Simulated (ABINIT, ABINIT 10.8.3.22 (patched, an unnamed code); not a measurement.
# AlAs (F-43m): G0W0 with ABINIT, start to end

Aim: the G0W0 gap of AlAs (F-43m) on LDA, step by step.

Program: ABINIT 10.8.3.22 (patched build). Level of theory: LDA and many-body steps on it, plane waves. Results are calculated unless marked as measured.

**Experimental background.**

- Gap 3.018 eV: lowest direct gap at Gamma; earlier measurement quoted from literature, technique not stated; 300 K; bulk crystal (pure AlAs, literature value used as model input) (quoted in “Simultaneous Measurement of Mid-Infrared Refractive Indices in Thin-Film Heterostructures: Methodology and Results for GaAs/AlGaAs”, 2023, arxiv:2301.08293).

### 1. Set-up

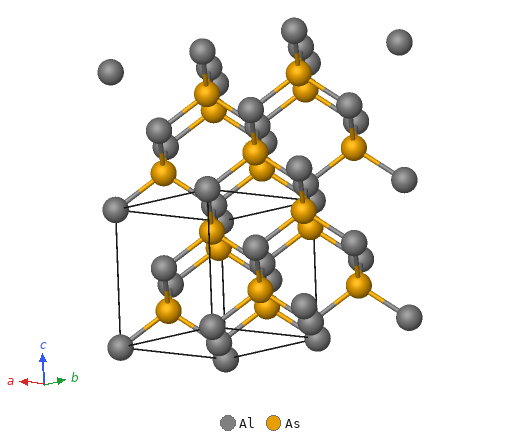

The cell as given, from a free direction (aluminium grey, arsenic orange). 1×2×2 cells are drawn. This picture shows the conventional cell, with its axes. Bonds to atoms that aren't drawn are left out. Some periodic images of atoms are drawn too.

The cell and positions come from the Crystallography Open Database and are kept as given unless a step says otherwise.

### 2. Ground state

This step: ABINIT 10.8.3.22 (patched build); DFT, LDA, plane waves, norm-conserving pseudopotentials.

The ground-state density comes first.

run.abi reads:

```
acell 3*1.0 Angstrom
rprim 
  -0.000000000000 2.830400000000 2.830400000000
  2.830400000000 0.000000000000 2.830400000000
  2.830400000000 2.830400000000 0.000000000000
ntypat 2
znucl 13 33
natom 2
typat 1 2
xred 
  0.000000000000 0.000000000000 0.000000000000
  0.250000000000 0.250000000000 0.250000000000
pp_dirpath "pseudos"
pseudos "Al.upf, As.upf"
ecut 34
ngkpt 6 6 6
nshiftk 1
shiftk 0 0 0
kptopt 1
chksymbreak 0
nband 14
occopt 1
tolvrs 1e-10
nstep 60
prtwf 0
optforces 0
optstress 0
indata_prefix "in"
outdata_prefix "out"
tmpdata_prefix "tmp"
```

Launch:

```console
abinit run.abi > log
```

Numbers of over 12 decimals in the logs are rounded to 6 here.

What it wrote:

```text
.Version 10.8.3.22 of ABINIT. v10.8.2 released Aug 2026.

 Symmetries : space group F-4 3 m (#216); Bravais cF (face-center cubic)
================================================================================
 Values of the parameters that define the memory need of the present run
     intxc =       0    ionmov =       0      iscf =       7    lmnmax =       6
     lnmax =       6     mgfft =      40  mpssoang =       3    mqgrid =    3001
     natom =       2  nloc_mem =       1    nspden =       1   nspinor =       1
    nsppol =       1      nsym =      24    n1xccc =    2501    ntypat =       2
    occopt =       1   xclevel =       1
-    mband =          14        mffmem =           1         mkmem =          16
       mpw =        2909          nfft =       64000          nkpt =          16
================================================================================
  Rough estimation (10% accuracy) of disk space for files :
================================================================================

--------------------------------------------------------------------------------
------------- Echo of variables that govern the present computation ------------
--------------------------------------------------------------------------------
 -outvars: echo values of preprocessed input variables --------
            acell      1.8897261259E+00  1.8897261259E+00  1.8897261259E+00 Bohr

      chksymbreak           0
             ecut      3.40000000E+01 Hartree
-          fftalg         112

              ixc       -1012
              kpt      0.00000000E+00  0.00000000E+00  0.00000000E+00
                       1.66666667E-01  0.00000000E+00  0.00000000E+00
                       3.33333333E-01  0.00000000E+00  0.00000000E+00
                       5.00000000E-01  0.00000000E+00  0.00000000E+00
                       1.66666667E-01  1.66666667E-01  0.00000000E+00
                       3.33333333E-01  1.66666667E-01  0.00000000E+00
                       5.00000000E-01  1.66666667E-01  0.00000000E+00
                      -3.33333333E-01  1.66666667E-01  0.00000000E+00
                      -1.66666667E-01  1.66666667E-01  0.00000000E+00
   [... 5 further rows ...]
                      -3.33333333E-01  3.33333333E-01  1.66666667E-01
                      -3.33333333E-01  5.00000000E-01  1.66666667E-01
         kptrlatt        6    0    0      0    6    0      0    0    6
          kptrlen      4.53850618E+01
P           mkmem          16
            natom           2
            nband          14
            ngfft          40      40      40
             nkpt          16
            nstep          60
             nsym          24
           ntypat           2
              occ      2.000000  2.000000  2.000000  2.000000  2.000000  2.000000
                       2.000000  2.000000  2.000000  0.000000  0.000000  0.000000
                       0.000000  0.000000
        optforces           0
        optstress           0
            prtwf           0
            rprim     -0.0000000000E+00  2.8304000000E+00  2.8304000000E+00
[...]
spgroup         216

           tolvrs      1.00000000E-10

             xred      0.0000000000E+00  0.0000000000E+00  0.0000000000E+00
[...]
znucl       13.00000   33.00000

================================================================================

 chkinp: Checking input parameters for consistency.

================================================================================
== DATASET  1 ==================================================================
-   mpi_nproc: 1, omp_nthreads: -1 (-1 if OMP is not activated)

--- !DatasetInfo
iteration_state: {dtset: 1, }
dimensions: {natom: 2, nkpt: 16, mband: 14, nsppol: 1, nspinor: 1, nspden: 1, mpw: 2909, }
cutoff_energies: {ecut:  34.0, pawecutdg:  -1.0, }
electrons: {nelect:   1.80000000E+01, charge:   0.00000000E+00, occopt:   1.00000000E+00, tsmear:   1.00000000E-02, }

 Real(R)+Recip(G) space primitive vectors, cartesian coordinates (Bohr,Bohr^-1):
 R(1)=  0.0000000  5.3486808  5.3486808  G(1)= -0.0934810  0.0934810  0.0934810
 R(2)=  5.3486808  0.0000000  5.3486808  G(2)=  0.0934810 -0.0934810  0.0934810
 R(3)=  5.3486808  5.3486808  0.0000000  G(3)=  0.0934810  0.0934810 -0.0934810
 Unit cell volume ucvol=  3.0603426E+02 bohr^3
 Angles (23,13,12)=  6.00000000E+01  6.00000000E+01  6.00000000E+01 degrees

 getcut: wavevector=  0.0000  0.0000  0.0000  ngfft=  40  40  40
         ecut(hartree)=     34.000   => boxcut(ratio)=   2.01462

--- Pseudopotential description ------------------------------------------------
- Al Generated using ONCVPSP code by D. R. Hamann
- 13.00000   3.00000  180309                  znucl, zion, pspdat
12 -1012 2 -1 1854                            pspcod,pspxc,lmax,lloc,mmax
     nproj     2     2     2
  pspatm : epsatm=    0.57439143
         --- l  ekb(1:nproj) -->
[...]
pspatm: atomic psp has been read  and splines computed

- As Generated using ONCVPSP code by D. R. Hamann
- 33.00000  15.00000  180309                  znucl, zion, pspdat
12 -1012 2 -1 1326                            pspcod,pspxc,lmax,lloc,mmax
     nproj     2     2     2
  pspatm : epsatm=   28.05037194
         --- l  ekb(1:nproj) -->
[...]
2   -9.901684   -4.018623
 pspatm: atomic psp has been read  and splines computed

   5.15245741E+02                                ecore*ucvol(ha*bohr**3)
--------------------------------------------------------------------------------

_setup2: Arith. and geom. avg. npw (full set) are    2900.005    2899.988

================================================================================

--- !BeginCycle
iteration_state: {dtset: 1, }
solver: {iscf: 7, nstep: 60, nline: 4, wfoptalg: 0, }
tolerances: {tolvrs: 1.00E-10, }

     iter   Etot(hartree)      deltaE(h)  residm     vres2
 ETOT  1  -107.46170568116    -1.075E+02 1.423E+00 2.177E+01
 ETOT  2  -108.35627685261    -8.946E-01 5.245E-02 3.720E+01
 ETOT  3  -108.36269989926    -6.423E-03 8.683E-03 6.991E+00
 ETOT  4  -108.36414795228    -1.448E-03 4.280E-03 2.029E-02
 ETOT  5  -108.36415183941    -3.887E-06 3.374E-03 2.601E-03
 ETOT  6  -108.36415220582    -3.664E-07 1.154E-03 6.093E-04
 ETOT  7  -108.36415231861    -1.128E-07 1.252E-03 8.411E-06
 ETOT  8  -108.36415232016    -1.559E-09 2.823E-04 3.489E-08
 ETOT  9  -108.36415232018    -1.435E-11 2.588E-04 1.782E-10
 ETOT 10  -108.36415232018     2.501E-12 5.482E-05 4.197E-13

 At SCF step   10       vres2   =  4.20E-13 < tolvrs=  1.00E-10 =>converged.

--- !ResultsGS
iteration_state: {dtset: 1, }
comment   : Summary of ground state results
lattice_vectors:
- [ -0.0000000,   5.3486808,   5.3486808, ]
- [  5.3486808,   0.0000000,   5.3486808, ]
- [  5.3486808,   5.3486808,   0.0000000, ]
lattice_lengths: [   7.56418,    7.56418,    7.56418, ]
lattice_angles: [ 60.000,  60.000,  60.000, ] # degrees, (23, 13, 12)
lattice_volume:   3.0603426E+02
convergence: {deltae:  2.501E-12, res2:  4.197E-13, residm:  5.482E-05, diffor:  0.000E+00, }
etotal    :  -1.08364152E+02
entropy   :   0.00000000E+00
fermie    :   1.36295806E-01
cartesian_stress_tensor: null
pressure_GPa: null
xred      :
- [  0.0000E+00,   0.0000E+00,   0.0000E+00, Al]
- [  2.5000E-01,   2.5000E-01,   2.5000E-01, As]
cartesian_forces: null
force_length_stats: {min: null, max: null, mean: null, }

 Integrated electronic density in atomic spheres:
 ------------------------------------------------
 Atom  Sphere_radius  Integrated_density
    1        2.00000          0.89766213
    2        2.00000         12.43672547
================================================================================

 ----iterations are completed or convergence reached----

 Mean square residual over all n,k,spin=   37.836E-08; max=  54.819E-06
 reduced coordinates (array xred) for    2 atoms
       0.000000000000      0.000000000000      0.000000000000
       0.250000000000      0.250000000000      0.250000000000
 rms dE/dt=  0.0000E+00; max dE/dt=  0.0000E+00; dE/dt below (all hartree)
    1       0.000000000000      0.000000000000      0.000000000000
    2       0.000000000000      0.000000000000      0.000000000000

 cartesian coordinates (angstrom) at end:
    1      0.000000     0.000000     0.000000
    2      1.415200     1.415200     1.415200
 length scales=  1.889726125908  1.889726125908  1.889726125908 bohr
              =  1.000000000000  1.000000000000  1.000000000000 angstroms
 prteigrs : about to open file out_EIG
 Fermi (or HOMO) energy (hartree) =   0.13630   Average Vxc (hartree)=  -0.35131
 Eigenvalues (hartree) for nkpt=  16  k points:
 kpt#   1, nband= 14, wtk=  0.00463, kpt=  0.0000  0.0000  0.0000 (reduced coord)
  -1.13540   -1.13540   -1.13540   -1.13497   -1.13497   -0.30167    0.13630    0.13630
   0.13630    0.20372    0.29299    0.29299    0.29299    0.45382
 prteigrs : prtvol=0 or 1, do not print more k-points.

--- !EnergyTerms
iteration_state     : {dtset: 1, }
comment             : Components of total free energy in Hartree
kinetic             :  7.68045995159484E+01
hartree             :  3.74650109435328E+01
xc                  : -2.44878598187594E+01
Ewald energy        : -5.35193629854688E+01
psp_core            :  1.68362112340725E+00
local_psp           : -9.59838251924781E+01
non_local_psp       : -5.03263359063585E+01
total_energy        : -1.08364152320176E+02
total_energy_eV     : -2.94873880400264E+03
band_energy         : -1.16408671593748E+01

== END DATASET(S) ==============================================================
================================================================================

 -outvars: echo values of variables after computation  --------
           etotal     -1.0836415232E+02
            nband          14
             nkpt          16
          spgroup         216
 [... the other variables as echoed above ...]

 Calculation completed.
```

Wall time 28 s (1 MPI rank of Intel Xeon Platinum 8375C at 2.90GHz (Ice Lake), shared host); peak memory 0.08 GiB.

Numbers from this step:

```yaml
total_energy: -2948.7388 eV
gap: 1.351 eV
k_of_the_valence_top: 0, 0, 0
k_of_the_conduction_bottom: 0.5, 0.5, 0
least_direct_gap: 1.835 eV
```

The gap is indirect, with the least direct gap 0.48 eV higher.

(Continued in part 2 of 3.)

[Paths, hosts, dates, memory and timing lines, banners, echoed tables and standing remarks are left out of the program output.]

[Logs are printed without paths, hosts, clocks, repeated set-up lines and the standing remarks that a program may print on its own settings, such as how far it seeks lower states.]

[Runs of the session that timed out or met a known fault of the program may be left out.]

[Hosts, paths, dates, database ids (printed as entryN), source tags and the programs' standing remarks are cut or masked in the printed files.]

[G0W0 gaps are taken among the corrected bands and points alone; a level outside them can change the order at an edge.]

[Where the unnamed code stands beside ABINIT at settings called matched, ABINIT's density can come from a denser mesh and the files from another edition; pairs whose starting gaps differed by over 0.03 eV were left out, so agreement reads better than it is.]
